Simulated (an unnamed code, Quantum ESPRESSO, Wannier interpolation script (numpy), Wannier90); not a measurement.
# Do two codes agree on the Hall response of TaP?, part 2 of 2

Aim: run one cell of TaP through two programs and see how far the Hall conductivities agree.

unnamed code, and Quantum ESPRESSO with Wannier90; PBE, plane waves, spinors with spin–orbit coupling; Wannier interpolation.

So far. Step 4 (Sums over the zone): On the meshes from coarse to fine the spin Hall component z:xy at 300 K reads -525, -267 and -373 (hbar/e) S/cm. The last step changes it by about 28 %, so the sum is not converged. Step 5 (The state with spin–orbit coupling, Quantum ESPRESSO): The run, held to time reversal, converged; its Fermi energy lies at 15.95 eV on this program's zero.

**8. Wannier90**

Level of this step: PBE plane-wave DFT on spinors with spin-orbit coupling, PseudoDojo norm-conserving fully relativistic potentials; Wannier functions (Wannier90).

The subspace is chosen for smoothness across the zone with the frozen states kept; with no localisation steps the functions are the projections of the trial orbitals on that subspace.

Contents of w.win:

```
num_wann = 52
num_bands = 106
exclude_bands = 1-16
dis_win_max = 47.62
dis_froz_max = 17.95
dis_num_iter = 100
dis_conv_tol = 1e-7
dis_mix_ratio = 0.8
num_iter = 0
conv_tol = 1e-6
conv_window = 4
num_print_cycles = 50
guiding_centres = true
spinors = true
spn_formatted = true
write_u_matrices = true
begin projections
f=0.749584,0.249584,0.500000:s;p;d
f=0.999584,0.999584,0.000000:s;p;d
f=0.166418,0.666418,0.500000:s;p
f=0.416418,0.416418,0.000000:s;p
end projections
begin unit_cell_cart
ang
 -1.66249960 1.66249960 5.70069652
 1.66249960 -1.66249960 5.70069652
 1.66249960 1.66249960 -5.70069652
end unit_cell_cart
begin atoms_frac
Ta 0.74958442 0.24958442 0.50000000
Ta 0.99958442 0.99958442 0.00000000
P 0.16641757 0.66641757 0.50000000
P 0.41641757 0.41641757 0.00000000
end atoms_frac
mp_grid = 5 5 5
begin kpoints
 0.0000000000 0.0000000000 0.0000000000
 0.0000000000 0.0000000000 0.2000000000
 0.0000000000 0.0000000000 0.4000000000
 ... (the rest of the uniform mesh)
end kpoints
```

Command:

```sh
OMP_NUM_THREADS=1 mpirun -n 4 wannier90.x w > wannier90.out
```

Output:

```text
[excerpt: banners, tables of k-points and intermediate centres left out]
                                    SYSTEM
                                    ------
                              Lattice Vectors (Ang)
                    a_1    -1.662500   1.662500   5.700697
                    a_2     1.662500  -1.662500   5.700697
                    a_3     1.662500   1.662500  -5.700697
                   Unit Cell Volume:      63.02473  (Ang^3)
                        Reciprocal-Space Vectors (Ang^-1)
                    b_1    -0.000000   1.889680   0.551089
[...]
 All done: wannier90 exiting
```

Wannier90's subspace iteration was stopped at its cap, which is common practice; the check of the interpolation is the first test of the model.

This step gave:

| Quantity | Value |
| --- | --- |
| gauge-invariant spread | 52.45 Å² |
| diagonal spread | 0.04278 Å² |
| off-diagonal spread | 39.93 Å² |
| total spread | 92.42 Å² |

Interpolated by postw90 (geninterp) along a path through the zone, the model misses the run's bands near the Fermi energy by 12 meV r.m.s. (31 meV at most).

**9. Sums over the zone**

The same sums are made on Wannier90's model.

A script takes Wannier90's subspace and gauge as they are, with no iterations of its own, and reads the exact spin matrices. Pairs of states closer than 0.02 eV are damped in the spin and orbital sums (the key broadening serves the optics alone). Meshes are rounded to multiples of the Wannier mesh, and the results are averaged over the point group, which imposes its zeros and equalities. 

Contents of berry.in:

```
seed = w
model = wannier90
reduce_mesh = true
fermi_energy = 15.95015
temperature = 300
threads = 4
electrons = 20
meshes = 15 15 15  35 35 35  55 55 55
outer_window = 2.01 47.62
frozen_window = 2.01 17.95
broadening = 0.1
plane = -0.5 -0.0 -0.5  1 0 0  0 0 1
plane_points = 61
node_window = 0.2
node_mesh = 10
```

Command:

```sh
python berry.py berry.in
```

Output:

```text
Wannier interpolation of Berry-phase quantities

 bands 106, functions 52, k-points 125 (5 5 5), neighbours 10
 states in the outer window: 100 to 104; frozen: 20 to 26
 subspace: Omega_I = 52.4535 A^2 [...]; least singular value of the projections 9.06e-02; [...]; share on the trial orbitals 0.9600
 total spread 92.4229 A^2
   n      centre (A)                     spread (A^2)
   1    0.0000    1.6625    2.8498     2.6244
   2    0.0000    1.6625    2.8498     2.6244
   3    0.0000    1.6625    2.7490     2.9367
   4    0.0000    1.6625    2.7490     2.9367
   5    0.0000    1.6625    2.9183     2.8431
   6    0.0000    1.6625    2.9183     2.8431
[...]
sums are averaged over 16 operations of the point group (8 with time reversal)
 Fermi level of the model for 20 electrons at 300 K: 15.9515 eV (+1 meV from the typed one)
 model ready after 12 s

 anomalous Hall conductivity at the Fermi level (S/cm)
   mesh            T = 0: yz          zx          xy    |  T: yz          zx          xy       seconds   points summed
   15   15   15          0.0         0.0         0.0  |         0.0         0.0         0.0       5.8      3375
   35   35   35          0.0         0.0         0.0  |         0.0         0.0         0.0       8.2      5000
   55   55   55          0.0         0.0         0.0  |         0.0         0.0         0.0      25.3     15750
 mesh 15 15 15: spin Hall z:xy x:yz y:zx    -511.4    -326.1    -241.7; orbital    2189.7    2109.7    2556.5; Nernst   0.000   0.000   0.000
 mesh 35 35 35: spin Hall z:xy x:yz y:zx    -230.8    -277.7    -440.3; orbital    2260.6    2120.5    2682.3; Nernst   0.000   0.000   0.000
 mesh 55 55 55: spin Hall z:xy x:yz y:zx    -332.4    -260.8    -347.3; orbital    2207.5    2122.0    2612.8; Nernst   0.000   0.000   0.000
 largest part removed by the averaging on the shifted mesh 15 15 15 (noise of model and mesh): ahc 133, shc 125, ohc 163

 at the Fermi level, T = 300 K: states below 20.000, density of states 0.142 /eV a cell
[...]
plasma energies xx yy zz (eV):    0.915    0.915    0.613
[...]
spin Hall conductivity ((hbar/e) S/cm); rows current, columns field
   x         0.0        0.0        0.0
             0.0        0.0     -260.8
             0.0      347.3        0.0
   y         0.0        0.0      260.8
             0.0        0.0        0.0
          -347.3        0.0        0.0
   z         0.0     -332.4        0.0
           332.4        0.0        0.0
             0.0        0.0        0.0
 orbital (atom-centred) Hall conductivity ((hbar/e) S/cm); rows current, columns field
   x         0.0        0.0        0.0
             0.0        0.0     2122.0
             0.0    -2612.8        0.0
   y         0.0        0.0    -2122.0
             0.0        0.0        0.0
          2612.8        0.0        0.0
   z         0.0     2207.5        0.0
         -2207.5        0.0        0.0
             0.0        0.0        0.0
 Berry curvature dipole D_ab:   0.0000  -0.0602   0.0000   0.0602   0.0000   0.0000   0.0000   0.0000   0.0000

[...]
curvature map on 61 x 61 points: largest |Omega| x y z (A^2)       57.3       57.3       54.1

 touching points of neighbouring bands within 0.2 eV: 10 found (3 s; the search isn't exhaustive)
    k (fractional)              lower band  E-EF (eV)  Chern number
  -0.4787  -0.0958   0.1052       21       0.074       -1
  -0.0958  -0.4787   0.1052       21       0.074       +1
  -0.0781  -0.0781   0.2910       21       0.179 line or unresolved
   0.0328   0.0328   0.1817       21       0.105 line or unresolved
   0.4693   0.1052  -0.0958       21       0.074       +1
   0.1052   0.4693  -0.0958       21       0.074       -1
  -0.4787  -0.0958   0.4693       21       0.074       +1
  -0.0958  -0.4787   0.4693       21       0.074       -1
   0.1686   0.4240  -0.4402       20       0.027       +1
   0.4240   0.1686  -0.4402       20       0.027       -1

 done after 74 s
```

Wall time 75 s (4 threads); peak memory 1.1 GiB.

The model follows the run's bands within 1.5 eV of the Fermi energy to 12 meV r.m.s. and 31 meV at worst, inside the 50 and 400 meV that were set as limits.

On the meshes from coarse to fine the spin Hall component z:xy at 300 K reads -511, -231 and -332 (hbar/e) S/cm. The last step changes it by about 31 %, so the sum is not converged.

**10. Side by side**

Potentials: PAW in the unnamed code, norm-conserving in Quantum ESPRESSO. Cutoffs 420 and 598.7 eV, self-consistent meshes 7×7×7 and 7×7×7, smearing 0.05 and 0.05 eV.

| quantity | unnamed code | Quantum ESPRESSO |
| --- | --- | --- |
| spin Hall conductivity ((hbar/e) S/cm) | -373 | -332 |
| miss along the path near the Fermi energy, r.m.s. (eV) | 0.01643 | 0.0122 |

The runs together, line z:xy. The spin Hall conductivity, z:xy by shift of the Fermi energy, zero at the neutral filling; values in (hbar/e) S/cm:

| shift of the Fermi energy (eV) | unnamed code | Quantum ESPRESSO |
| --- | --- | --- |
| -1.4 | -501 | -493 |
| -1.2 | -505 | -534 |
| -1.0 | -704 | -718 |
| -0.8 | -326 | -348 |
| -0.6 | -226 | -250 |
| -0.4 | -447 | -482 |
| -0.2 | -618 | -635 |
| 0.0 | -373 | -332 |
| 0.2 | -212 | -226 |
| 0.4 | -323 | -352 |
| 0.6 | -175 | -197 |
| 0.8 | 22.2 | 4.4 |
| 1.0 | 78.4 | 62.6 |
| 1.2 | 47.3 | 39.5 |
| 1.4 | 91.3 | 78.4 |

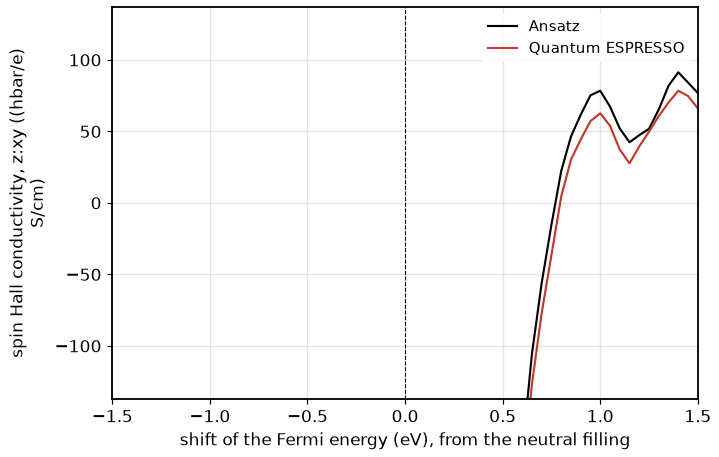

Spin Hall conductivity, z:xy, plotted against shift of the Fermi energy.

**11. What came out**

```
spin Hall conductivity, unnamed          : -373 (hbar/e) S/cm
spin Hall conductivity, Quantum ESPRESSO : -332 (hbar/e) S/cm
```

What this shows: The spin Hall conductivities, -373 and -332, differ by 11 % of the larger, which lies inside the last mesh step of the sums (106), so no difference between the programs is shown. In doubt for the unnamed code: the spin Hall value (not converged in the mesh). In doubt for Quantum ESPRESSO: the spin Hall value (not converged in the mesh). Over the scan the two curves (z:xy) lie furthest apart at a shift of 0.00 eV (-373 against -332), which is 5.2 % of the larger curve's peak; it is a single point of the scan and may be an artefact of the mesh. Both models are summed by one script on like meshes, so this tests the states and the Wannier functions, not the sum. The spin operators differ too: projected for the unnamed code, exact for Quantum ESPRESSO. The orbital Hall values in the logs, 1949 and 2208, rest on different operators (the key l_leaves_out is set in one alone) and can't be compared. Only the intrinsic part is computed; wherever there are carriers, scattering adds side-jump and skew parts of either sign. The cell comes from a database of computed structures and need not be a phase that has been made.

[Logs and program files are shortened in this print: banners, set-up blocks, solver, clock and traceback lines can be left out without a mark of their own.]

[Logs are printed without paths, hosts, clocks, repeated set-up lines and the standing remarks that a program may print on its own settings, such as how far it seeks lower states.]

[Hosts, paths, dates, database ids (printed as entryN), source tags and the programs' standing remarks are cut or masked in the printed files.]

[Where a cell is said to come from a database of computed structures, the database is the Materials Project.]

[Lattice constants of own cells that a recipe calls measured were typed without a cited source.]

[This study's Quantum ESPRESSO runs used version 7.5.]
